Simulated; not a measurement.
# GdAgGe: crystal structure

GdAgGe (space group P6̄2m, No. 189), with a = 7.322 Å and c = 4.304 Å. The picture shows the structure after relaxing cell and atoms with RPBE.

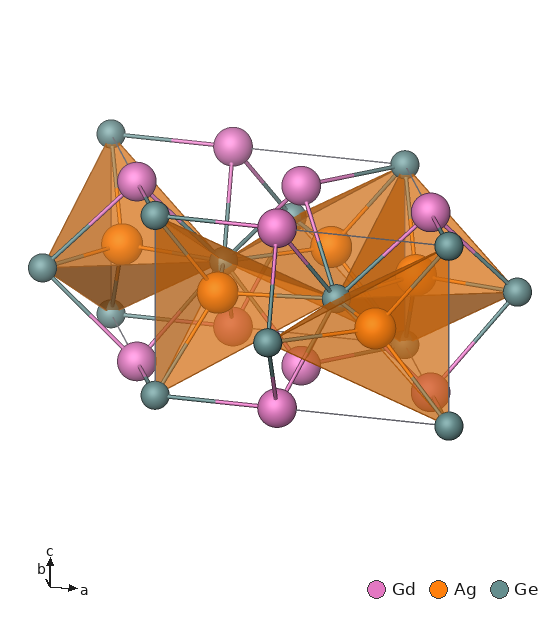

The Ag atoms sit inside the shaded polyhedra. The frame is the conventional cell. Atoms beyond the cell are drawn where they complete the neighbours of those inside.

Each Gd has five Ge neighbours, 3.04–3.08 Å away, at the corners of a square pyramid. Each Ag has four Ge neighbours, 2.79–2.83 Å away, at the corners of a distorted tetrahedron. The GdGe₅ square pyramids share edges and corners with one another. The AgGe₄ tetrahedra share edges and corners with one another. The bonds link all atoms into one three-dimensional net.

The conventional cell holds 3 formula units in 199.8 Å³, which makes a density of 8.42 g/cm³.

Measured cost: 7 min on 8 threads of Arm Neoverse V2, shared host (cell relaxation, RPBE, spin-polarised, GdAgGe, 9 atoms, k-mesh 6×6×8, cutoff 420 eV).
